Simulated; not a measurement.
# H₄NO₃Ta: a spread of methods and bases, part 2 of 2

Gaussian basis; the settings change from run to run. Earlier steps stand in the parts before.

**6. B97M-V/def2-TZVP**

Options: atoms shaken by 0.15 Å, relativity set to none.

File in.yaml:

```yaml
crystal:
  periodic: [false, false, false]
  atoms:
    - {symbol: N, position_ang: [-0.321994, 1.030251, -1.329461]}
    - {symbol: Ta, position_ang: [0.124536, -0.131688, -0.267331]}
    - {symbol: O, position_ang: [2.003258, -0.156682, -0.214965]}
    - {symbol: O, position_ang: [-1.108606, -1.511943, -0.445235]}
    - {symbol: O, position_ang: [-0.386097, 0.636304, 1.708808]}
    - {symbol: H, position_ang: [-0.541590, 1.781463, -2.201202]}
    - {symbol: H, position_ang: [2.467255, -1.060279, 0.592381]}
    - {symbol: H, position_ang: [-1.468129, -2.071919, 0.204712]}
    - {symbol: H, position_ang: [-0.813078, 1.183805, 2.066645]}
basis:
  gaussian: {orbitals: def2-TZVP}
hamiltonian: {xc: {name: B97M-V}, pseudopotentials: {relativity: none}}
output: {forces: true}
```

Run with:

```
> dft run in.yaml --threads 4 --pin off --events-out ev --progress --plain --max-ram 10444MiB
```

The log of the run:

```text
Functional definition: B97M-V
  name "B97M-V"
  cite "Mardirossian & Head-Gordon, J. Chem. Phys. 142, 074111 (2015) doi:10.1063/1.4907719"
  cite "Becke, J. Chem. Phys. 107, 8554 (1997) doi:10.1063/1.475007"
  cite "Vydrov & Van Voorhis, J. Chem. Phys. 133, 244103 (2010) doi:10.1063/1.3521275"
  # Of w^i u^j: cxij and so on, Table III.
  parameter cx00 = 1.000
  parameter cx01 = 1.308
  parameter cx02 = 1.901
  parameter cx10 = 0.416
  parameter cx11 = 3.070
  parameter css00 = 1.000
  parameter css02 = -1.855
  parameter css10 = -5.668
  parameter css32 = -20.497
  parameter css42 = -20.364
  parameter cos00 = 1.000
  parameter cos01 = 1.573
  parameter cos03 = -6.298
  parameter cos10 = 2.535
  parameter cos32 = -6.427
  parameter b = 6.0
  parameter c = 0.01
  gx(w, u) = cx00 + cx01*u + cx02*u^2 + (cx10 + cx11*u)*w
  gss(w, u) = css00 + css02*u^2 + css10*w + (css32*w^3 + css42*w^4)*u^2
  gos(w, u) = cos00 + cos01*u + cos03*u^3 + cos10*w + cos32*w^3*u^2
  exchange = spin_sum(e_x_unif_s*gx(b97_w, b97_u_x))
  correlation = spin_sum(e_c_pw_mod_same_spin*gss(b97_w, b97_u_same))
      + integral(e_c_pw_mod_opposite_spin*gos(b97_w_opposite, b97_u_opposite)) + vv10(b, c)
1121 factors; their error is unknown
mean field evaluation 1: about -9220.9982 eV, gradient 1.3e2 eV
mean field evaluation 2: about -9008.5657 eV, gradient 3.1e2 eV
mean field evaluation 4: about -9246.6209 eV, gradient 4.0e1 eV
mean field evaluation 8: about -9249.8097 eV, gradient 9.6e-1 eV
mean field evaluation 16: about -9249.8069 eV, gradient 2.3e-3 eV
mean field -9249.80691083 eV, -339.9241342286 hartree, gradient 3.6e-5 eV, S^2 0.000000; 0 other end points of the search recorded, 0 dependent functions left out
the calculation of the forces begins
reference -9249.80697072 eV, -339.9241364297 hartree; 24, 24 occupied and 164, 164 virtual orbitals, 1121 factors
Total energy: -9249.80697072 eV, -339.9241364297 hartree
Atom 0 at    -0.321994     1.030251    -1.329461 Å, force    -2.679021     8.833930    -9.900838 eV/Å
Atom 1 at     0.124536    -0.131688    -0.267331 Å, force    -0.030647    -1.584714    10.424856 eV/Å
Atom 2 at     2.003258    -0.156682    -0.214965 Å, force     4.318951    -4.570968     3.312266 eV/Å
Atom 3 at    -1.108606    -1.511943    -0.445235 Å, force    -0.748050    -1.226641    -1.368667 eV/Å
Atom 4 at    -0.386097     0.636304     1.708808 Å, force    10.797071   -14.226890   -10.736011 eV/Å
Atom 5 at    -0.541590     1.781463    -2.201202 Å, force     0.757828    -2.920648     3.594726 eV/Å
Atom 6 at     2.467255    -1.060279     0.592381 Å, force    -2.159914     4.172406    -3.708893 eV/Å
Atom 7 at    -1.468129    -2.071919     0.204712 Å, force    -0.544859    -1.038657     0.878131 eV/Å
Atom 8 at    -0.813078     1.183805     2.066645 Å, force    -9.711359    12.562181     7.504431 eV/Å
Dipole moment:     0.019017    -0.431733    -0.004196 e Å
```

Run time: 7.5 s. Hardware: 4 threads of Arm Neoverse V2, shared host.

Largest force 20.838 eV/Å, dipole 2.08 D.

**7. r2SCAN0/def2-TZVP**

Set apart from the defaults: unrestricted orbitals, atoms shaken by 0.03 Å, relativity set to scalar, high accuracy.

File in.yaml:

```yaml
crystal:
  periodic: [false, false, false]
  atoms:
    - {symbol: N, position_ang: [-0.311545, 1.246713, -1.324908]}
    - {symbol: Ta, position_ang: [0.024100, -0.035381, -0.074763]}
    - {symbol: O, position_ang: [1.868530, -0.350760, -0.161141]}
    - {symbol: O, position_ang: [-1.035925, -1.584830, -0.482594]}
    - {symbol: O, position_ang: [-0.409394, 0.581794, 1.700044]}
    - {symbol: H, position_ang: [-0.543434, 1.882341, -2.016492]}
    - {symbol: H, position_ang: [2.429465, -0.888722, 0.378635]}
    - {symbol: H, position_ang: [-1.222414, -2.326951, -0.014239]}
    - {symbol: H, position_ang: [-0.746449, 1.455229, 1.951369]}
basis:
  gaussian: {orbitals: def2-TZVP}
magnetization: {spin_polarized: true, initial_magnetization: 0}
hamiltonian: {xc: {name: r2SCAN0}, pseudopotentials: {relativity: scalar}}
accuracy: high
```

The command is unchanged.

The log of the run:

```text
Functional definition: r2SCAN0
  name "r2SCAN0"
  cite "Bursch, Neugebauer, Ehlert & Grimme, J. Chem. Phys. 156, 134105 (2022) doi:10.1063/5.0086040"
  cite "Furness, Kaplan, Ning, Perdew & Sun, J. Phys. Chem. Lett. 11, 8208 (2020) doi:10.1021/acs.jpclett.0c02405"
  cite "Furness, Kaplan, Ning, Perdew & Sun, J. Phys. Chem. Lett. 11, 9248 (2020) doi:10.1021/acs.jpclett.0c03077"
  parent r2scan
  parameter a = 0.25
  parameter k0 = 0.174
  parameter k1 = 0.065
  parameter a1 = 4.9479
  exchange = (1 - a)*r2scan_x(k0 = k0, k1 = k1, a1 = a1) + a*exact_x
  correlation = r2scan_c
3335 factors; integrals over basis functions are off by at most 8.1e-7 eV
mean field evaluation 1: about -9233.5967 eV, gradient 8.0e1 eV
mean field evaluation 2: about -9127.9050 eV, gradient 1.7e2 eV
mean field evaluation 4: about -9254.1519 eV, gradient 1.8e1 eV
mean field evaluation 8: about -9255.5547 eV, gradient 3.9e-1 eV
mean field evaluation 16: about -9255.5553 eV, gradient 2.5e-4 eV
mean field -9255.55525508 eV, -340.1353819835 hartree, gradient 8.7e-8 eV, S^2 0.000000; 0 other end points of the search recorded, 0 dependent functions left out
reference -9255.55525735 eV, -340.1353820671 hartree; 24, 24 occupied and 164, 164 virtual orbitals, 3335 factors
Total energy: -9255.55525735 eV, -340.1353820671 hartree
Relativity: scalar
```

Wall time 20 s (4 threads of Arm Neoverse V2, shared host); peak memory 1.5 GiB.

⟨S²⟩ 0.000.

**8. HF/ANO-RCC-VTZP**

Options: a point charge of -1.00 e beside it.

File in.yaml:

```yaml
crystal:
  periodic: [false, false, false]
  atoms:
    - {symbol: N, position_ang: [-0.351014, 1.232505, -1.289784]}
    - {symbol: Ta, position_ang: [0.021130, -0.011919, -0.090414]}
    - {symbol: O, position_ang: [1.902144, -0.397945, -0.202678]}
    - {symbol: O, position_ang: [-1.058408, -1.554663, -0.482868]}
    - {symbol: O, position_ang: [-0.386393, 0.604411, 1.670760]}
    - {symbol: H, position_ang: [-0.539720, 1.891973, -2.023649]}
    - {symbol: H, position_ang: [2.437403, -0.920450, 0.394610]}
    - {symbol: H, position_ang: [-1.194850, -2.336551, 0.052143]}
    - {symbol: H, position_ang: [-0.741793, 1.446238, 1.954779]}
basis:
  gaussian: {orbitals: ANO-RCC-VTZP, point_charges: [{charge: -1.00, position_ang: [7.258, 0.362, 0.179]}]}
hamiltonian: {xc: {name: HF}}
output: {forces: true}
```

Launched as before.

The log of the run:

```text
Functional definition: HF
  name "HF"
  cite "Fock, Z. Phys. 61, 126 (1930) doi:10.1007/BF01340294"
  parent pbe
  exchange = exact_x
  correlation = 0
2015 factors; integrals over basis functions are off by at most 7.3e-4 eV
mean field evaluation 1: about -432201.6694 eV, gradient 8.2e1 eV
mean field evaluation 2: about -432201.7598 eV, gradient 8.2e1 eV
mean field evaluation 4: about -432212.6043 eV, gradient 1.9e1 eV
mean field evaluation 8: about -432212.8525 eV, gradient 1.2e0 eV
mean field -432212.85558851 eV, -15883.5294784820 hartree, gradient 4.2e-5 eV, S^2 0.000000; 0 other end points of the search recorded, 0 dependent functions left out
the calculation of the forces begins
reference -432212.85558851 eV, -15883.5294784820 hartree; 54, 54 occupied and 226, 226 virtual orbitals, 2015 factors
Total energy: -432212.85558851 eV, -15883.5294784820 hartree
Relativity: scalar
Atom 0 at    -0.351014     1.232505    -1.289784 Å, force    -0.120565    -0.264099     0.198562 eV/Å
Atom 1 at     0.021130    -0.011919    -0.090414 Å, force     0.654905     0.935735    -0.956519 eV/Å
Atom 2 at     1.902144    -0.397945    -0.202678 Å, force    -0.516442    -0.634035     0.843058 eV/Å
Atom 3 at    -1.058408    -1.554663    -0.482868 Å, force    -0.081620    -0.877209     0.836340 eV/Å
Atom 4 at    -0.386393     0.604411     1.670760 Å, force    -0.483896     0.833577     0.155180 eV/Å
Atom 5 at    -0.539720     1.891973    -2.023649 Å, force     0.202606    -0.465317     0.541087 eV/Å
Atom 6 at     2.437403    -0.920450     0.394610 Å, force    -0.276144     0.641261    -0.701285 eV/Å
Atom 7 at    -1.194850    -2.336551     0.052143 Å, force     0.162614     0.858167    -0.652303 eV/Å
Atom 8 at    -0.741793     1.446238     1.954779 Å, force     0.466818    -0.996706    -0.300359 eV/Å
Dipole moment:     0.179055    -0.223595     0.557807 e Å
```

It took 32 s on 4 threads of Arm Neoverse V2, shared host; peak memory 1.4 GiB.

Largest force 1.490 eV/Å, dipole 3.01 D.

**9. SPW92/def2-mTZVPP**

Options: multiplicity 3, coordinates scaled by 1.25.

File in.yaml:

```yaml
crystal:
  periodic: [false, false, false]
  atoms:
    - {symbol: N, position_ang: [-0.438768, 1.540631, -1.612230]}
    - {symbol: Ta, position_ang: [0.026413, -0.014899, -0.113017]}
    - {symbol: O, position_ang: [2.377680, -0.497432, -0.253347]}
    - {symbol: O, position_ang: [-1.323010, -1.943328, -0.603585]}
    - {symbol: O, position_ang: [-0.482991, 0.755514, 2.088451]}
    - {symbol: H, position_ang: [-0.674650, 2.364966, -2.529561]}
    - {symbol: H, position_ang: [3.046754, -1.150563, 0.493263]}
    - {symbol: H, position_ang: [-1.493562, -2.920689, 0.065179]}
    - {symbol: H, position_ang: [-0.927241, 1.807798, 2.443473]}
basis:
  gaussian: {orbitals: def2-mTZVPP}
magnetization: {spin_polarized: true, initial_magnetization: 2}
hamiltonian: {xc: {name: SPW92}}
output: {forces: true}
```

The command is unchanged.

The log of the run:

```text
Functional definition: SPW92
  name "SPW92"
  cite "Dirac, Proc. Camb. Phil. Soc. 26, 376 (1930) doi:10.1017/S0305004100016108"
  cite "Slater, Phys. Rev. 81, 385 (1951) doi:10.1103/PhysRev.81.385"
  cite "Perdew & Wang, Phys. Rev. B 45, 13244 (1992) doi:10.1103/PhysRevB.45.13244"
  exchange = slater_x
  correlation = pw_c
1176 factors; their error is unknown
mean field evaluation 1: about -9154.4735 eV, gradient 8.7e1 eV
mean field evaluation 2: about -8617.4281 eV, gradient 2.9e2 eV
mean field evaluation 4: about -8962.6291 eV, gradient 2.1e2 eV
mean field evaluation 8: about -9156.6815 eV, gradient 6.4e1 eV
mean field evaluation 16: about -9184.4254 eV, gradient 1.8e-1 eV
mean field evaluation 32: about -9178.1961 eV, gradient 3.0e1 eV
mean field evaluation 64: about -9184.2272 eV, gradient 1.9e0 eV
mean field evaluation 96: about -9184.1746 eV, gradient 2.9e-1 eV
mean field evaluation 128: about -9184.2232 eV, gradient 5.8e-3 eV
mean field -9184.41778559 eV, -337.5211281983 hartree, gradient 8.0e-6 eV, S^2 2.009940; 10 other end points of the search recorded, 0 dependent functions left out
the calculation of the forces begins
reference -9184.41782025 eV, -337.5211294721 hartree; 25, 23 occupied and 127, 129 virtual orbitals, 1176 factors
Total energy: -9184.41782025 eV, -337.5211294721 hartree
Atom 0 at    -0.438768     1.540631    -1.612230 Å, force    -0.092055     0.357005    -0.540482 eV/Å
Atom 1 at     0.026413    -0.014899    -0.113017 Å, force     0.044363    -0.133152     0.106799 eV/Å
Atom 2 at     2.377680    -0.497432    -0.253347 Å, force    -1.030757    -1.972342     2.957530 eV/Å
Atom 3 at    -1.323010    -1.943328    -0.603585 Å, force     1.566417    -0.941988     3.207090 eV/Å
Atom 4 at    -0.482991     0.755514     2.088451 Å, force    -1.051417     3.107165    -1.710741 eV/Å
Atom 5 at    -0.674650     2.364966    -2.529561 Å, force     0.941797    -3.275503     3.589707 eV/Å
Atom 6 at     3.046754    -1.150563     0.493263 Å, force    -3.359132     2.917348    -2.948985 eV/Å
Atom 7 at    -1.493562    -2.920689     0.065179 Å, force     0.965328     4.591304    -2.544753 eV/Å
Atom 8 at    -0.927241     1.807798     2.443473 Å, force     2.015455    -4.649837    -2.116164 eV/Å
Dipole moment:    -0.084119     0.216751    -0.018862 e Å
```

Run time: 9 s. Hardware: 4 threads of Arm Neoverse V2, shared host.

Largest force 5.492 eV/Å, dipole 1.12 D, ⟨S²⟩ 2.010.

**10. The runs in one table**

```csv
level,charge,multiplicity,geometry,functions,energy (eV),time
revPBE/def2-mTZVPP,0,1,relaxed,152,-9255.318,5.5 s
r2SCAN/def2-mTZVPP,-1,2,relaxed,152,-9251.962,25 s
B97/def2-TZVPD,0,1,"shaken, point charge",236,-9253.814,6 s
PBE/ANO-RCC-VTZP,0,3,relaxed,280,-432387.495,2.2 min
B97M-V/def2-TZVP,0,1,shaken,188,-9249.807,7.5 s
r2SCAN0/def2-TZVP,0,1,shaken,188,-9255.555,20 s
HF/ANO-RCC-VTZP,0,1,"relaxed, point charge",280,-432212.856,32 s
SPW92/def2-mTZVPP,0,3,scaled,152,-9184.418,9 s
```

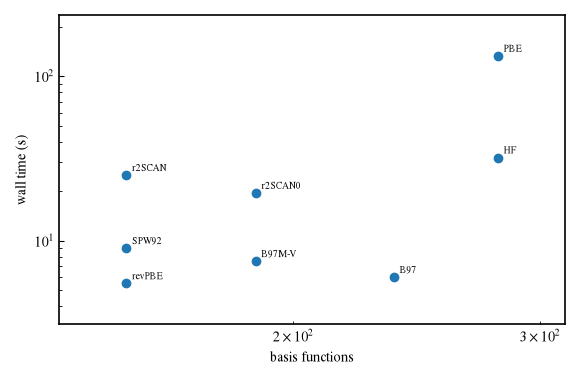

Wall time against the number of basis functions (shared host).

**11. Outcome**

This closing draws on all 2 parts.

| quantity | value |
| --- | --- |
| runs | 8 |
| quickest | revPBE/def2-mTZVPP, 5.5 s |
| slowest | PBE/ANO-RCC-VTZP, 2.2 min |

**Reading.** The runs differ in state or geometry as well as level, so their energies can't be set against each other. Run time spans a factor of 24, from revPBE/def2-mTZVPP to PBE/ANO-RCC-VTZP. The jobs differ in tasks and options as well as level. At the PBE0-D4/def2-TZVP geometry and in the same state, runs without warnings or point charges leave forces up to 0.88 eV/Å (revPBE/def2-mTZVPP), against 20.8 eV/Å where the atoms were moved.
